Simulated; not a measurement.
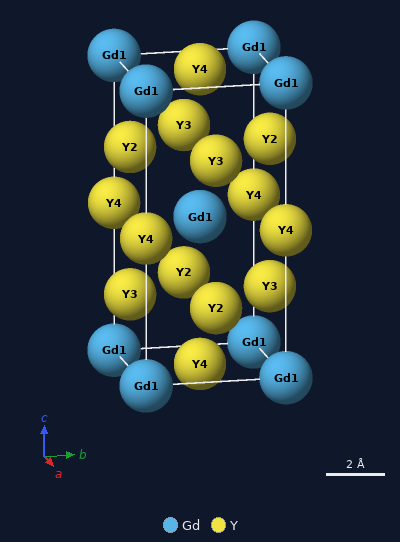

The structure as given in the input (spheres-only view of the cell 2 times as large as that of the calculation, set on its symmetry axes, seen slightly off an axis; atoms are numbered from 1 in the order of the input). An atom can appear more than once, as a periodic image.

## Run report: GdY₃, single-point calculation

The run: single-point calculation of GdY₃ (I4/mmm, 4 atoms in the cell). Method and program: DFT LDA+U, scalar-relativistic, plane waves, PAW, Ueff = 6 eV on Gd f, spin-polarised.

The structure derives from a Materials Project entry. Figures and captions count atoms from 1; the log counts them from 0 in places.

The input:
```yaml
crystal:
  lattice:
    - [-2.514767902, 2.514767902, 5.3451877156]
    - [2.514767902, -2.514767902, 5.3451877156]
    - [2.514767902, 2.514767902, -5.3451877156]
  atoms:
    - { symbol: Gd, position: [0.0, 0.0, 0.0], spin: 7.0 }
    - { symbol: "Y", position: [0.75, 0.25, 0.5] }
    - { symbol: "Y", position: [0.25, 0.75, 0.5] }
    - { symbol: "Y", position: [0.5, 0.5, 0.0] }
basis:
  ecutwfc: 420
  ecutrho_ratio: 4
kpoints:
  mp_grid: { grid: [8, 8, 8] }
hamiltonian:
  xc: lda
  hubbard: { sites: [{ species: Gd, l: f, u_eff: 6.0 }] }
scf:
  occupations: { method: gaussian, width: 0.05 }
  lower_state_search: "off"
output:
  forces: true
  stress: true
  eigenvalues: true
  populations: true
  hubbard: { sites: [{ species: Gd, l: f }] }
magnetization:
  spin_polarized: true
checkpoint:
  read: start.run
  write: ck
  compress: false
  write_wavefunctions: false
  write_every: 100000
```

Run on 4 threads of Arm Neoverse V2, 24 GiB of memory available, shared host.

Launch command:
```bash
dft run input.yaml --threads 4 --pin off --max-ram 9216MiB --backend cpu --events-out ev --progress --plain --runs-dir out
```

The program's output:
```
Gd: projections on atomic orbitals take those of the free atom [Kr 4d10] 4f7 5s2 5p6 5d1 6s2, of charge +0.00 (hamiltonian.pseudopotentials.projection_atoms); the dataset's partial waves leave at most 2.5e-4 of an orbital's norm unspanned inside its sphere
Y: projections on atomic orbitals take those of the free atom [Ar 3d10] 4s2 4p6 4d1 5s2, of charge +0.00 (hamiltonian.pseudopotentials.projection_atoms); the dataset's partial waves leave at most 3.7e-6 of an orbital's norm unspanned inside its sphere
Engine: dft, aarch64-unknown-linux-gnu
Pseudopotentials: kind: paw
Pseudopotential: Gd, paw, valence charge 18, recommended cutoff 420 eV (normal), Gd.paw
Pseudopotential: Y, paw, valence charge 11, recommended cutoff 420 eV (normal), Y.paw
Functional definition: SPW92
  exchange = slater_x
  correlation = pw_c
Crystal: 4 atoms, lattice volume = 135.213 Å³
Basis set: ecut = 420 eV, 2629 PW (Γ)
Bands: 35, of which v1, the nominal top of the filled ones, is band 26 counted from 1 (25 counted from 0)
Symmetry: 16 space group operations
Space group: I4/mmm (ITA 139), of the structure as read, at distance tolerance 5.1e-5 Å
Magnetic group: BNS 139.531 (UNI 1191), of the structure as read, at distance tolerance 5.1e-5 Å
k-points: 59 of 512
Non-local potential: Gd, projectors of the file, l = 0: 3, l = 1: 2, l = 2: 2, l = 3: 3
Non-local potential: Y, projectors of the file, l = 0: 3, l = 1: 2, l = 2: 2, l = 3: 1
PAW form: soft (Blöchl's): semilocal exchange-correlation on the pseudo side does not see the compensation charge
PAW frozen core: Gd, regenerated for the run's functional, and the local potential with it (the file was generated under x = pbe(κ = 0.804, μ = 0.2195149727645171), c = pbe(β = 0.06672455060314922))
PAW frozen core: Y, regenerated for the run's functional, and the local potential with it (the file was generated under x = pbe(κ = 0.804, μ = 0.2195149727645171), c = pbe(β = 0.06672455060314922))
PAW one-centre angular grid: Gd, 590 points (default); XC on 64 Gauss nodes
PAW one-centre angular grid: Y, 590 points (default); XC on 64 Gauss nodes
Initial density: read from a saved state, or passed on in memory by an earlier SCF of this step, an earlier step, the calling program or the single point that the run made first
Stability of the state it starts from, as read at its close in the collinear treatment: not read negative (Ritz values of 1 − χ₀K, real part plus size of imaginary part, from 0.87 to 0.98, by its mixing steps under the symmetry group of the SCF that read it); its run was given moments
Starting moments: Σ|m| = 7 μB on 1 of 4 sites; this step starts from the density that it was given
Initial wavefunctions: pseudopotential atomic-orbital guess
Functional: x = slater, c = lda
iter 1 solved again at ethr=3.35e-6 eV; its pass at ethr=3.10e-3 eV (dr2=1.71e-3 eV) is discarded
SCF iter   1: F=—  HF=-20363.006901 eV  |F-HF|=—  |Δ(HF+E_count)|=         —  Δρ=1.11e-3 (↑6.91e-4 ↓1.11e-3)  dr2=1.72e-3  dr2_m=7.39e-4  M=7.452 μB ∫|m|=7.689 μB  β_m=0.30  ethr=3.35e-6  ⟨swp⟩=3.0  Hψ=25514  notcnv=0
preconditioner: auto → Kerker (q_TF=auto, 2.319 Å⁻¹)  [metal: Δε(μ)=0.008 eV  Ē_g=5.344 eV  σ=0.050 eV  W_gap=0.09  n_scr=30 (ndim 8)  ℏωp=13.9 eV  f_vac=0.000  D(μ)=7.37/eV (n_scr^D=68)]
spin=Collinear: Kerker preconditioning applied to the charge; magnetization (m = ρ↑ − ρ↓) channel mixes plain (no charge-response kernel on spin).
SCF iter   2: F=—  HF=-20363.007650 eV  |F-HF|=—  |Δ(HF+E_count)|=   7.50e-4  Δρ=8.88e-4 (↑5.97e-4 ↓8.88e-4)  dr2=9.97e-4  dr2_m=5.21e-4  M=7.481 μB ∫|m|=7.699 μB  β_m=0.57  ethr=3.35e-6  ⟨swp⟩=1.0  Hψ=4135  notcnv=0
SCF iter   3: F=—  HF=-20363.009428 eV  |F-HF|=—  |Δ(HF+E_count)|=   1.78e-3  Δρ=2.64e-4 (↑2.54e-4 ↓2.64e-4)  dr2=7.65e-5  dr2_m=7.36e-5  M=7.588 μB ∫|m|=7.739 μB  β_m=0.82  ethr=1.95e-6  ⟨swp⟩=2.4  Hψ=5966  notcnv=0
SCF iter   4: F=—  HF=-20363.009749 eV  |F-HF|=—  |Δ(HF+E_count)|=   3.21e-4  Δρ=6.50e-5 (↑5.12e-5 ↓6.50e-5)  dr2=6.23e-6  dr2_m=3.62e-6  M=7.649 μB ∫|m|=7.765 μB  β_m=0.91  ethr=1.50e-7  ⟨swp⟩=2.7  Hψ=7114  notcnv=0
SCF iter   5: F=—  HF=-20363.009763 eV  |F-HF|=—  |Δ(HF+E_count)|=   1.40e-5  Δρ=2.33e-5 (↑2.33e-5 ↓1.93e-5)  dr2=8.36e-7  dr2_m=3.89e-7  M=7.659 μB ∫|m|=7.769 μB  β_m=0.82  ethr=1.22e-8  ⟨swp⟩=2.4  Hψ=7102  notcnv=0
SCF iter   6: F=—  HF=-20363.009764 eV  |F-HF|=—  |Δ(HF+E_count)|=   7.07e-7  Δρ=1.06e-5 (↑1.01e-5 ↓1.06e-5)  dr2=2.31e-7  dr2_m=1.06e-7  M=7.661 μB ∫|m|=7.770 μB  β_m=0.89  ethr=1.64e-9  ⟨swp⟩=2.0  Hψ=7006  notcnv=0
SCF iter   7: F=-20363.009764 eV  HF=-20363.009764 eV  |F-HF|=3.83e-9  |Δ(HF+E_count)|=   3.76e-7  Δρ=2.64e-6 (↑2.64e-6 ↓2.24e-6)  dr2=2.75e-8  dr2_m=3.44e-9  M=7.664 μB ∫|m|=7.771 μB  ethr=1.96e-10  ⟨swp⟩=7.3  Hψ=18851  notcnv=0
SCF 1 converged in 7 iterations: F = -20363.009764 eV  dr2 = 2.75e-8
  greatest PAW one-centre occupation: 0.998 electrons in one spin orbital (limit 2), on the Gd atom at site 0 (counted from 0), in its partial waves of l = 0
```

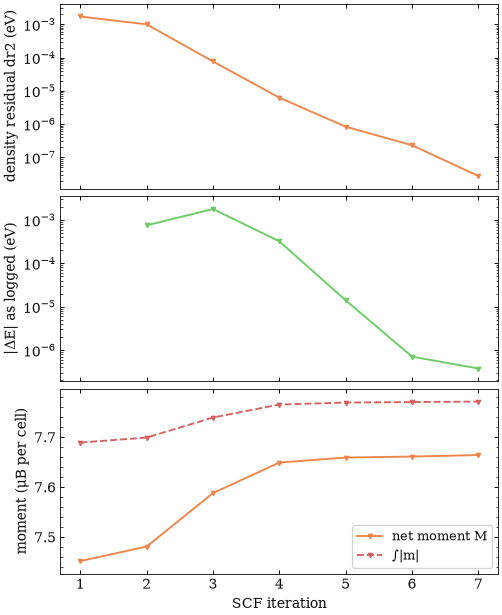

Convergence of the self-consistent field: density residual dr2, size of the energy change and magnetic moment against the SCF iteration. The residual falls at every step. The net moment goes from 7.5 to 7.7 μB per cell.

```
SCF converged after 7 iterations
Magnetization: 7.6636 μB (29.3318 up, 21.6682 down)
Absolute magnetization: 7.7710 μB (∫|ρ↑−ρ↓|, with the PAW one-centre terms)
Spin contamination: 0.0673 ħ² per cell (⟨S²⟩ above its minimum at these occupations)
Per-site moments (μB) at R_I (Å): [(7.332003988788588, 1.4670227852069355), (0.014287269631725318, 1.4670227852069355), (0.014287269631725583, 1.4670227852069355), (0.030863759617424064, 1.4670227852069355)]
Free energy (F): -20363.009764 eV
Harris-Foulkes:  -20363.009764 eV  (|F-HF|=3.83e-9)
Internal energy: -20363.000516 eV  (E = F + TS)
E sigma→0 (E₀):  -20363.005140 eV
Entropy (-TS):   -0.009248 eV (-2.312 meV/atom)
Fermi energy:    9.542724 eV
--- Per-component energies (eV) ---
  E_band       = -466.501058
  E_kinetic    = 1316.036892
  E_local      = -4257.630951  (includes V_loc(G=0)·N_el)
  E_nonlocal   = 455.279975
  E_hartree    = 1580.695775
  E_xc         = -743.242451
  E_vxc        = -843.893303  (∫ρ·V_xc dr)
  E_hubbard    = 0.031111  (on-site DFT+U / exact-exchange correction)
  E_vhub       = -20.948798  (the Hubbard potential's part of the band-sum identity)
  E_paw        = -14417.315502  (= ΣΔE_a)
  E_vpaw       = -276.740300  (= ΣTr[D̂ρ^β])
  E_aug_tail   = 0.000005  (compensation charges beyond the density's cutoff)
  E_ewald      = -4299.123161
  E_core_change = 2.267791  (= ΣΔE_core)
  E_smearing   = -0.009248  (= −TS)
  E_closure    = 0.000000  (closes the sum)
  Σ components = -20363.009764   (vs F -20363.009764, Δ=0.00e0)
--- Forces (eV/Å), atoms counted from 1 ---
  atom   1  Gd     0.00000000     0.00000000     0.00000000
  atom   2  Y      0.00000000     0.00000000     0.00000000
  atom   3  Y      0.00000000     0.00000000     0.00000000
  atom   4  Y     -0.00000000     0.00000000     0.00000000
  max |Σ_I F_I| component: 6.31e-30 eV/Å
--- Stress (GPa, compression-positive) ---
       -4.370700       0.000000      -0.000000
        0.000000      -4.370700      -0.000000
       -0.000000      -0.000000      -6.289403
  P = ⅓ Tr σ = -5.0103 GPa (-50.103 kbar)
--- Band table (eV; the first three rows and the last of 118) ---
  k-point 0 ↑: bands = ["-35.8407", "-33.1012", "-33.0430", "-33.0406", "-13.4094", "-13.3259", "-13.3259", "-13.2502", "-13.2502", "-13.0943", "-13.0673", "-13.0502", "-13.0502", "-12.9007", "-12.8935", "-12.8935", "1.3635", "1.3635", "1.3657", "1.3659", "1.3683", "1.3709", "1.3709", "4.7850", "7.6537", "8.4974", "8.6126", "8.7335", "9.6263", "9.6263", "9.8610", "9.8610", "10.7870", "11.1307", "11.3009"]
  k-point 1 ↑: bands = ["-35.8406", "-33.0970", "-33.0465", "-33.0413", "-13.3897", "-13.3523", "-13.2824", "-13.2802", "-13.2050", "-13.0929", "-13.0701", "-13.0559", "-13.0360", "-12.9517", "-12.9132", "-12.8949", "1.3627", "1.3638", "1.3664", "1.3664", "1.3681", "1.3701", "1.3701", "5.0486", "7.8847", "8.6860", "8.7647", "8.8967", "9.1711", "9.3524", "9.8107", "10.0305", "10.7910", "10.9346", "10.9882"]
  k-point 2 ↑: bands = ["-35.8404", "-33.0863", "-33.0549", "-33.0436", "-13.4069", "-13.3738", "-13.2984", "-13.2407", "-13.1322", "-13.0944", "-13.0786", "-13.0364", "-13.0309", "-13.0056", "-12.9494", "-12.9010", "1.3619", "1.3643", "1.3674", "1.3676", "1.3681", "1.3681", "1.3683", "5.7772", "8.3618", "8.4263", "8.4893", "9.0802", "9.2007", "9.3360", "10.0712", "10.3216", "10.4524", "10.4818", "11.0886"]
  k-point 58 ↓: bands = ["-33.0868", "-33.0435", "-33.0386", "-32.7990", "-13.2949", "-13.2949", "-13.1281", "-13.0787", "-13.0504", "-13.0450", "-13.0450", "-12.9609", "-12.9609", "-10.8994", "-10.8848", "-10.8848", "6.6043", "6.6561", "7.9363", "7.9638", "8.7494", "8.7494", "9.6162", "9.8417", "10.9084", "11.1232", "11.9169", "11.9169", "12.2215", "12.2215", "12.4117", "12.4879", "12.5575", "12.5847", "12.5847"]
Occupation matrices written to [file]
--- Löwdin populations: 4 sites ---
  site symbol       q [e]    m [muB]
     0     Gd     18.1484     7.5613
     1      Y     10.8882     0.0189
     2      Y     10.8882     0.0189
     3      Y     10.8830     0.0395
  spilling = 0.003770 (of n_electrons = 51.000000)
--- Occupation matrices: 1 shell (run DFT+U table (all-electron-ortho-atomic); ε = 5.80e-5) ---
  Gd0 f_4F: site group D4h (4/mmm)
  Gd0 f_4F up     Tr n = 6.9966  λ = 0.999 0.999 0.999 1.000 1.000 1.000 1.000  [3× xyz 0.33 (T2u 0.66) Eu(0.67) | 4× z3 0.25 (T1u 0.75) Eu(0.50)]
  Gd0 f_4F dn     Tr n = 0.0070  λ = 0.000 0.000 0.000 0.001 0.001 0.001 0.002  [3× z(x2-y2) 0.33 (T2u 1.00) Eu(0.67) | 2× x(x2-3y2) 0.33 (T1u 1.00) Eu(1.00) | z3 1.00 (T1u 1.00) A2u(1.00) | xyz 1.00 (A2u 1.00) B1u(1.00)]
  Tr n, λ and their labels are of the run-group-symmetrised matrices; stabiliser: 16 of 32 elements of G0×{1,Θ} (closed), max defect 2.7e-15 at τ = 1.2e-5
```

File populations.tsv:
```
# site	symbol	l	j	q_up	q_dn
# orbitals = lowdin
# n_electrons = 51.000000
# spilling = 0.003770
# projection_atom_Gd: [Kr 4d10] 4f7 5s2 5p6 5d1 6s2
# projection_atom_Y: [Ar 3d10] 4s2 4p6 4d1 5s2
0	Gd	0_5S	-	0.982394	0.984998
0	Gd	0_6S	-	0.430483	0.397661
0	Gd	1_5P	-	2.984479	2.975326
0	Gd	2_5D	-	1.459770	0.927463
0	Gd	3_4F	-	6.997729	0.008082
1	Y	0_4S	-	0.983402	0.983037
1	Y	0_5S	-	0.409402	0.417487
1	Y	1_4P	-	2.986239	2.983959
1	Y	2_4D	-	1.074504	1.050144
2	Y	0_4S	-	0.983402	0.983037
2	Y	0_5S	-	0.409402	0.417487
2	Y	1_4P	-	2.986239	2.983959
2	Y	2_4D	-	1.074504	1.050144
3	Y	0_4S	-	0.983348	0.982749
3	Y	0_5S	-	0.406701	0.415611
3	Y	1_4P	-	2.986078	2.983563
3	Y	2_4D	-	1.085137	1.039797
```

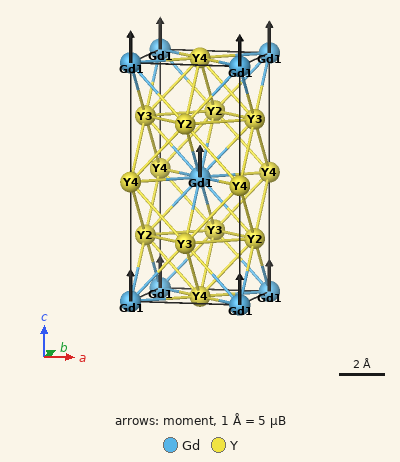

Magnetic moments of the sites as black arrows (ball-and-stick view of the cell 2 times as large as that of the calculation, set on its symmetry axes, seen slightly off an axis; atoms are numbered from 1 in the order of the input); small moments hardly show. The run is collinear, so the axis drawn is arbitrary. Site moments: Gd1 (7.33 μB). They are counted near the atoms and needn't add up to the moment of the cell.

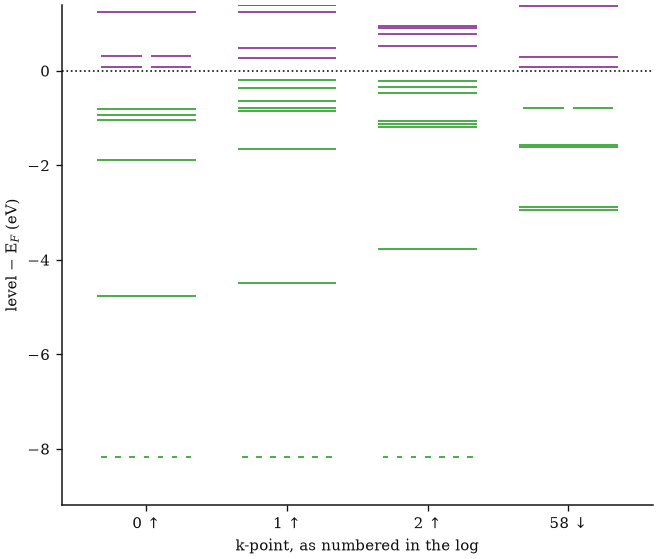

Kohn–Sham levels near the Fermi level (dotted) at the few k-points that the log prints; levels within 0.02 eV of each other stand side by side. The system is metallic on the full mesh.

Key numbers:

- outcome: converged
- space group (tolerance 0.01 Å): I4/mmm (139)
- electrons treated: 51
- free energy: −20363.0098 eV
- Fermi energy: 9.543 eV
- gap on the k-point mesh: none (metallic)
- net moment of the cell: 7.66 μB
- integrated absolute moment: 7.77 μB
- pressure: −5.01 GPa
- largest force (length of the vector): under 0.001 eV/Å
- wall time: 8.8 s (CPU time 33 s)
- peak memory: 0.94 GiB

DFT+U on an f shell has many self-consistent states, and spin–orbit coupling is left out here. The cell is under a tension of 5.0 GPa at this level, so it is not at its equilibrium volume.
